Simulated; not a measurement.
# Geometry relaxation of CrClO (part 1 of 3)

CrClO (Pmmn, 6 atoms in the cell), computed with DFT r2SCAN+D3(BJ), scalar-relativistic, plane waves, PAW, spin-polarised.

The structure derives from a Materials Project entry. Figures and captions count atoms from 1; the log counts them from 0 in places.

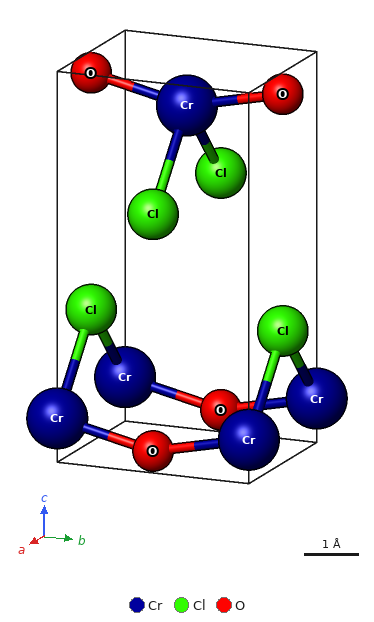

**Figure 1.** The starting structure (ball-and-stick view of the cell of the calculation, seen slightly off an axis).

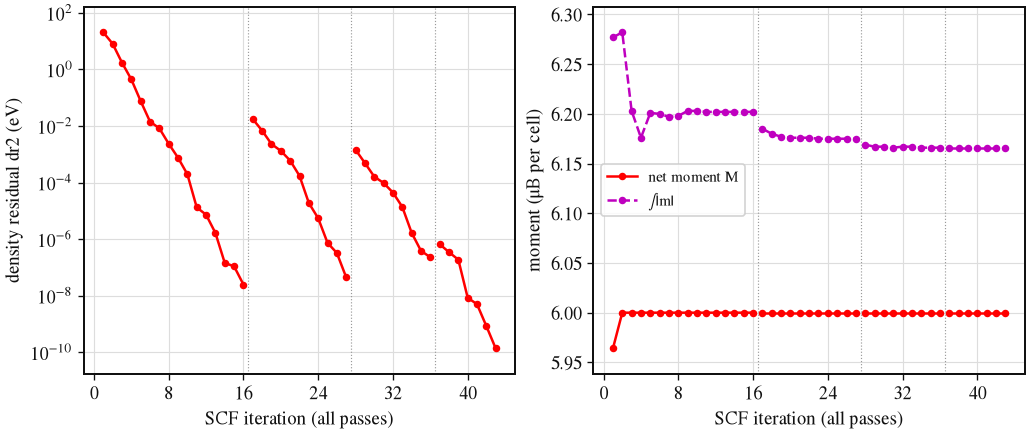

**Figure 2.** Convergence of the self-consistent field: density residual dr2 and magnetic moment against the SCF iteration. The dotted lines part the SCF passes of the relaxation: geometry steps, rejected trials and re-solves on a re-selected basis. The passes take 16, 11, 9 and 7 iterations. The net moment stays at 6.0 μB per cell.

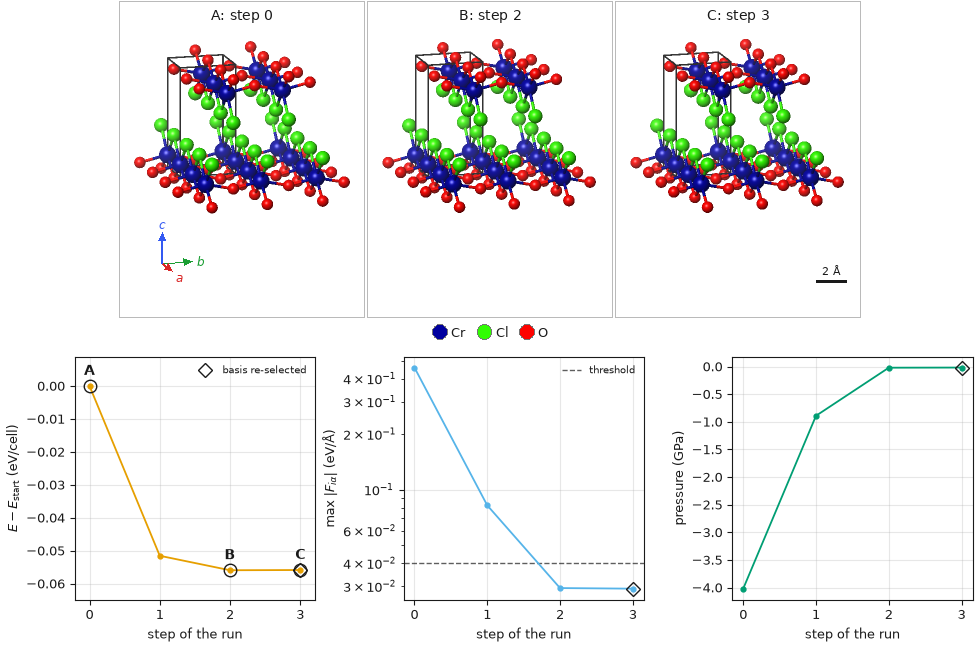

**Figure 3.** Frames of the relaxation (ball-and-stick view of the cell of the calculation, repeated 3 × 2 × 1, with bonded neighbours outside it, seen slightly off an axis) above the curves, on which the letters mark them (the first geometry is step 0 here and step 1 in the log).

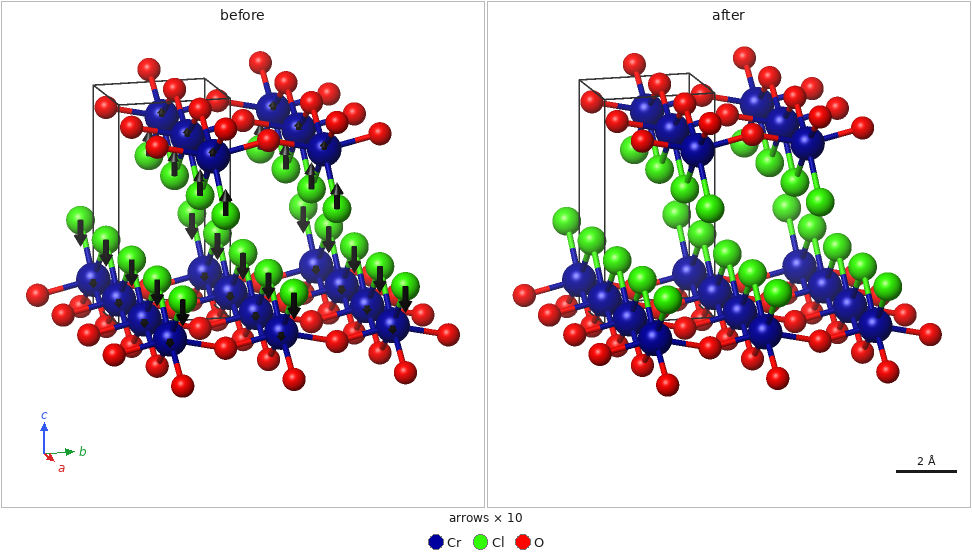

**Figure 4.** Before (left) and after (right) the relaxation, at one scale (ball-and-stick view of the cell of the calculation, repeated 3 × 2 × 1, with bonded neighbours outside it, seen slightly off an axis). The black arrows give the displacements (without the part carried along by the change of the cell), magnified 10 times. After 2 geometry steps the energy has fallen by 55.9 meV per cell of the calculation. The largest force component goes from 0.46 to 0.029 eV/Å. The pressure goes from −4.02 to −0.02 GPa. The largest moves relative to the cell, 0.092 Å, are those of Cl3 and Cl4. Largest moves by element: Cl 0.092 Å, Cr 0.031 Å, O 0.018 Å. The drawn cell changes at constant volume: a 3.220 → 3.182 Å (−1.2 %), b 3.899 → 3.854 Å (−1.2 %), c 7.570 → 7.749 Å (+2.4 %). Among the contacts that change: Cr1–Cl4 2.347 → 2.319 Å, Cr1–O5 2.054 → 2.027 Å, Cr1–O6 1.995 → 1.973 Å. The space group stays Pmmn (No. 59). A last SCF at the same geometry on a re-selected plane-wave basis shifts the energy by +0.1 meV per cell of the calculation. (Atoms are counted from 1 in the order of the input.)

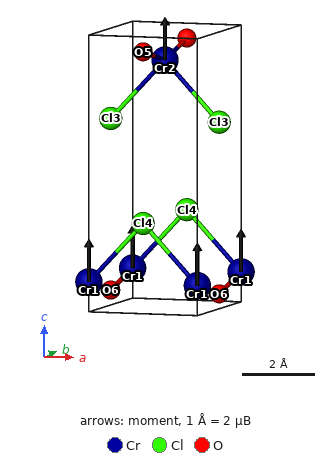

**Figure 5.** Magnetic moments of the sites as black arrows (ball-and-stick view of the cell of the calculation, seen slightly off an axis; atoms are numbered from 1 in the order of the input); small moments hardly show. The run is collinear, so the axis drawn is arbitrary. Site moments: Cr1, Cr2 (2.44 μB). They are counted near the atoms and needn't add up to the moment of the cell.

The input and output of the run follow.

Input
```yaml
crystal:
  lattice:
    - [3.2197440486, 0.0, 0.0]
    - [0.0, 3.8991113607, 0.0]
    - [0.0, 0.0, 7.5699166034]
  atoms:
    - { symbol: Cr, position: [0.0, 0.0, 0.1123559575], spin: 2.67 }
    - { symbol: Cr, position: [0.5, 0.5, 0.8876440425], spin: 2.67 }
    - { symbol: Cl, position: [0.0, 0.5, 0.6619472152] }
    - { symbol: Cl, position: [0.5, 0.0, 0.3380527848] }
    - { symbol: O, position: [0.5, 0.0, 0.9438389541] }
    - { symbol: O, position: [0.0, 0.5, 0.0561610459] }
basis:
  ecutwfc: 500
  ecutrho_ratio: 4
kpoints:
  mp_grid: { grid: [10, 8, 4] }
hamiltonian:
  xc: r2scan
  dispersion: d3bj
scf:
  occupations: { method: gaussian, width: 0.05 }
output:
  forces: true
  stress: true
  eigenvalues: true
  populations: true
magnetization:
  spin_polarized: true
relax:
  f_tol: 0.04
  max_steps: 40
  cell: { stress_tol: 0.4, fix: [volume] }
```

Launched with:
```bash
dft run input.yaml --threads 4 --pin off --max-ram 10240MiB --backend cpu --events-out ev --progress --plain --runs-dir out
```

What the program printed
```
Warning: the engine holds no damping parameters fitted to this dispersion correction and functional, so the run takes those fitted to r2scan beside the three-body term, which d3bj leaves out (hamiltonian.dispersion, under Limitations)
Engine: dft, x86_64-unknown-linux-gnu
Pseudopotentials: kind: paw
Pseudopotential: Cr, paw, valence charge 14, recommended cutoff 500 eV (meta_gga), Cr.paw
Pseudopotential: Cl, paw, valence charge 7, recommended cutoff 500 eV (meta_gga), Cl.paw
Pseudopotential: O, paw, valence charge 6, recommended cutoff 500 eV (meta_gga), O.paw
Functional definition: r2SCAN
  parameter k0 = 0.174
  parameter k1 = 0.065
  parameter a1 = 4.9479
  exchange = r2scan_x(k0 = k0, k1 = k1, a1 = a1)
  correlation = r2scan_c
Crystal: 6 atoms, lattice volume = 95.034 Å³
Basis set: ecut = 500 eV, 2407 PW (Γ), exchange–correlation on 96×120×240 points (64 copies of the dense FFT grid, shifted against one another)
Bands: 36, of which v1, the nominal top of the filled ones, is band 27 counted from 1 (26 counted from 0)
Symmetry: 8 space group operations
Space group: Pmmn (ITA 59), of the structure as read, at distance tolerance 4.6e-5 Å
Magnetic group: BNS 59.405 (UNI 503), of the structure as read, at distance tolerance 4.6e-5 Å
k-points: 90 of 320
Non-local potential: Cr, projectors of the file, l = 0: 3, l = 1: 2, l = 2: 3, l = 3: 1
Non-local potential: Cl, projectors of the file, l = 0: 2, l = 1: 2, l = 2: 2
Non-local potential: O, projectors of the file, l = 0: 2, l = 1: 2, l = 2: 1
PAW form: soft (Blöchl's): semilocal exchange-correlation on the pseudo side does not see the compensation charge
PAW frozen core: Cr, regenerated for the run's functional (the file was generated under x = pbe(κ = 0.804, μ = 0.2195149727645171), c = pbe(β = 0.06672455060314922))
PAW frozen core: Cl, regenerated for the run's functional (the file was generated under x = pbe(κ = 0.804, μ = 0.2195149727645171), c = pbe(β = 0.06672455060314922))
PAW frozen core: O, regenerated for the run's functional (the file was generated under x = pbe(κ = 0.804, μ = 0.2195149727645171), c = pbe(β = 0.06672455060314922))
PAW one-centre angular grid: Cr, 590 points (default); XC on 160 Gauss nodes
PAW one-centre angular grid: Cl, 302 points (default); XC on 160 Gauss nodes
PAW one-centre angular grid: O, 302 points (default); XC on 160 Gauss nodes
Initial density: superposition of atomic densities (chi_scale 0.1, normalization cell, long waves kept (reshape's long-wave potential 0.62 eV rms))
Starting moments: Σ|m| = 5.34 μB on 2 of 6 sites
Initial wavefunctions: pseudopotential atomic-orbital guess
Functional: x = r2scan, c = r2scan; τ floored in thin density (d = 2e-4 eV/Å³)
SCF iter   1: F=—  HF=-10078.088793 eV  |F-HF|=—  |Δ(HF+E_count)|=         —  Δρ=7.17e-2 (↑7.17e-2 ↓3.83e-2)  dr2=2.04e1  dr2_τ=1.84e-1  dr2_m=1.48e0  M=5.964 μB ∫|m|=6.277 μB  β_m=1.00  ethr=3.10e-3  ⟨swp⟩=6.4  Hψ=26194  notcnv=0
Mixer restart at iter 1: flushing history
preconditioner: auto → Kerker (q_TF=auto, 2.483 Å⁻¹)  [metal: Δε(μ)=0.013 eV  Ē_g=10.030 eV  σ=0.050 eV  W_gap=0.14  n_scr=20 (ndim 8)  ℏωp=23.5 eV  f_vac=0.058  D(μ)=1.21/eV (n_scr^D=2)]
spin=Collinear: Kerker preconditioning applied to the charge; magnetization (m = ρ↑ − ρ↓) channel mixes plain (no charge-response kernel on spin).
SCF iter   2: F=—  HF=-10077.338197 eV  |F-HF|=—  |Δ(HF+E_count)|=   7.51e-1  Δρ=2.49e-2 (↑2.49e-2 ↓2.16e-2)  dr2=8.09e0  dr2_τ=2.26e-2  dr2_m=2.17e-2  M=6.000 μB ∫|m|=6.282 μB  β_m=1.00  ethr=3.10e-3  ⟨swp⟩=2.2  Hψ=14128  notcnv=0  defer=327  κ⁻¹=1.0e0(r=1)
preconditioner: auto → Resta (q_TF=auto, 2.483 Å⁻¹)  ε∞=6.1  [insulator: Δε(μ)=0.515 eV  Ē_g=10.350 eV  σ=0.050 eV  W_gap=1.00  n_scr=20 (ndim 8)  ℏωp=23.5 eV  f_vac=0.049  D(μ)=0.00/eV (n_scr^D=0)  ε∞_Penn≈6.1]
spin=Collinear: Resta preconditioning applied to the charge; magnetization (m = ρ↑ − ρ↓) channel mixes plain (no charge-response kernel on spin).
SCF iter   3: F=—  HF=-10076.851115 eV  |F-HF|=—  |Δ(HF+E_count)|=   4.87e-1  Δρ=1.36e-2 (↑1.25e-2 ↓1.36e-2)  dr2=1.74e0  dr2_τ=7.93e-3  dr2_m=7.94e-3  M=6.000 μB ∫|m|=6.203 μB  β_m=1.00  ethr=3.10e-3  ⟨swp⟩=2.7  Hψ=10996  notcnv=0  defer=335  κ⁻¹=1.0e-1(r=2)
SCF iter   4: F=—  HF=-10076.961382 eV  |F-HF|=—  |Δ(HF+E_count)|=   1.10e-1  Δρ=9.79e-3 (↑8.68e-3 ↓9.79e-3)  dr2=4.44e-1  dr2_τ=3.66e-3  dr2_m=4.17e-3  M=6.000 μB ∫|m|=6.176 μB  β_m=1.00  ethr=3.10e-3  ⟨swp⟩=2.0  Hψ=9255  notcnv=0  defer=360  κ⁻¹=9.7e-3(r=3)
SCF iter   5: F=—  HF=-10077.010066 eV  |F-HF|=—  |Δ(HF+E_count)|=   4.87e-2  Δρ=4.25e-3 (↑4.25e-3 ↓3.99e-3)  dr2=7.60e-2  dr2_τ=4.50e-4  dr2_m=1.03e-3  M=6.000 μB ∫|m|=6.201 μB  β_m=1.00  ethr=8.23e-4  ⟨swp⟩=2.2  Hψ=10438  notcnv=0  defer=360  κ⁻¹=1.2e-3(r=4)
SCF iter   6: F=—  HF=-10077.007918 eV  |F-HF|=—  |Δ(HF+E_count)|=         —  Δρ=2.17e-3 (↑2.17e-3 ↓1.96e-3)  dr2=1.43e-2  dr2_τ=2.22e-4  dr2_m=1.09e-4  M=6.000 μB ∫|m|=6.200 μB  β_m=1.00  ethr=1.41e-4  ⟨swp⟩=2.1  Hψ=11835  notcnv=0  defer=360
Mixer restart at iter 6: flushing history
SCF iter   7: F=—  HF=-10077.008797 eV  |F-HF|=—  |Δ(HF+E_count)|=   8.79e-4  Δρ=1.53e-3 (↑1.53e-3 ↓1.51e-3)  dr2=8.25e-3  dr2_τ=1.06e-4  dr2_m=6.09e-6  M=6.000 μB ∫|m|=6.197 μB  β_m=1.00  ethr=2.65e-5  ⟨swp⟩=2.0  Hψ=7740  notcnv=0  defer=360  κ⁻¹=1.0e0(r=1)
SCF iter   8: F=—  HF=-10077.011701 eV  |F-HF|=—  |Δ(HF+E_count)|=   2.90e-3  Δρ=7.36e-4 (↑7.36e-4 ↓6.29e-4)  dr2=2.36e-3  dr2_τ=2.03e-5  dr2_m=1.59e-5  M=6.000 μB ∫|m|=6.198 μB  β_m=1.00  ethr=1.53e-5  ⟨swp⟩=2.2  Hψ=10506  notcnv=0  defer=360  κ⁻¹=1.6e-2(r=2)
SCF iter   9: F=—  HF=-10077.012727 eV  |F-HF|=—  |Δ(HF+E_count)|=   1.03e-3  Δρ=2.44e-4 (↑2.44e-4 ↓2.43e-4)  dr2=7.54e-4  dr2_τ=3.78e-6  dr2_m=3.30e-6  M=6.000 μB ∫|m|=6.203 μB  β_m=1.00  ethr=4.37e-6  ⟨swp⟩=2.0  Hψ=9555  notcnv=0  defer=360  κ⁻¹=3.8e-3(r=3)
SCF iter  10: F=—  HF=-10077.012808 eV  |F-HF|=—  |Δ(HF+E_count)|=   8.06e-5  Δρ=1.20e-4 (↑1.16e-4 ↓1.20e-4)  dr2=1.96e-4  dr2_τ=1.27e-6  dr2_m=3.57e-7  M=6.000 μB ∫|m|=6.203 μB  β_m=1.00  ethr=1.40e-6  ⟨swp⟩=2.0  Hψ=8544  notcnv=0  defer=360  κ⁻¹=3.1e-3(r=4)
SCF iter  11: F=—  HF=-10077.012773 eV  |F-HF|=—  |Δ(HF+E_count)|=   3.50e-5  Δρ=8.48e-5 (↑8.10e-5 ↓8.48e-5)  dr2=1.32e-5  dr2_τ=3.34e-7  dr2_m=1.78e-7  M=6.000 μB ∫|m|=6.202 μB  β_m=1.00  ethr=3.63e-7  ⟨swp⟩=2.0  Hψ=8616  notcnv=0  defer=360  κ⁻¹=1.4e-3(r=5)
SCF iter  12: F=—  HF=-10077.012794 eV  |F-HF|=—  |Δ(HF+E_count)|=   2.14e-5  Δρ=6.08e-5 (↑6.08e-5 ↓6.06e-5)  dr2=7.31e-6  dr2_τ=1.87e-7  dr2_m=5.90e-9  M=6.000 μB ∫|m|=6.202 μB  β_m=1.00  ethr=2.44e-8  ⟨swp⟩=2.4  Hψ=11387  notcnv=0  defer=360  κ⁻¹=1.6e-4(r=6)
SCF iter  13: F=—  HF=-10077.012813 eV  |F-HF|=—  |Δ(HF+E_count)|=   1.91e-5  Δρ=2.97e-5 (↑2.62e-5 ↓2.97e-5)  dr2=1.65e-6  dr2_τ=3.90e-8  dr2_m=1.34e-8  M=6.000 μB ∫|m|=6.202 μB  β_m=1.00  ethr=1.35e-8  ⟨swp⟩=2.0  Hψ=10620  notcnv=0  defer=360  κ⁻¹=1.9e-5(r=7)
SCF iter  14: F=—  HF=-10077.012814 eV  |F-HF|=—  |Δ(HF+E_count)|=   6.78e-7  Δρ=9.36e-6 (↑6.79e-6 ↓9.36e-6)  dr2=1.44e-7  dr2_τ=3.83e-9  dr2_m=5.78e-9  M=6.000 μB ∫|m|=6.202 μB  β_m=1.00  ethr=3.06e-9  ⟨swp⟩=2.0  Hψ=10879  notcnv=0  defer=360  κ⁻¹=3.4e-6(r=8)
SCF iter  15: F=—  HF=-10077.012814 eV  |F-HF|=—  |Δ(HF+E_count)|=   1.87e-8  Δρ=5.67e-6 (↑5.67e-6 ↓4.61e-6)  dr2=1.09e-7  dr2_τ=1.11e-9  dr2_m=8.79e-10  M=6.000 μB ∫|m|=6.202 μB  β_m=1.00  ethr=2.66e-10  ⟨swp⟩=2.4  Hψ=11255  notcnv=0  defer=360  κ⁻¹=2.5e-6(r=8)
SCF iter  16: F=-10077.012814 eV  HF=-10077.012814 eV  |F-HF|=2.45e-9  |Δ(HF+E_count)|=   4.16e-8  Δρ=2.75e-6 (↑2.53e-6 ↓2.75e-6)  dr2=2.48e-8  dr2_τ=2.18e-10  dr2_m=7.27e-11  M=6.000 μB ∫|m|=6.202 μB  ethr=1.85e-10  ⟨swp⟩=11.8  Hψ=28800  notcnv=0
SCF 1 converged in 16 iterations: F = -10077.012814 eV  dr2 = 2.48e-8
  greatest PAW one-centre occupation: 1.000 electrons in one spin orbital (limit 2), on the Cr atom at site 1 (counted from 0), in its partial waves of l = 0
relax step   1: F+E_penalty+E_count = -10077.01281403 eV  Δ(F+E_penalty+E_count) = +0.000e0 eV  max|allowed force component| = 4.590e-1 eV/Å  Δτ_max = 0.0000 Å  P = -4.019 GPa  Ω = 95.034 Å³  fix = [volume]  reactions: volume -4.019 GPa  (16 SCF iters, dr2 threshold 1.00e-7 eV, accepted)
Basis set: ecut = 500 eV, 2399 PW (Γ), exchange–correlation on 96×120×240 points (64 copies of the dense FFT grid, shifted against one another)
Initial density: handed on by an earlier stage of this run
Starting moments: Σ|m| = 5.34 μB on 2 of 6 sites; this step starts from the density that it was given
Initial wavefunctions: those handed on with the density
iter 1 solved again at ethr=3.42e-5 eV; its pass at ethr=3.10e-3 eV (dr2=1.85e-2 eV) is discarded
```

Timing: the r2SCAN+D3(BJ) fixed-volume relaxation behind this (6 atoms in its input) took 32 s of wall time on 4 threads of AMD EPYC 9R45 (Zen 5), with a peak memory of 1.1 GiB. The host was shared, and the program was a development build.
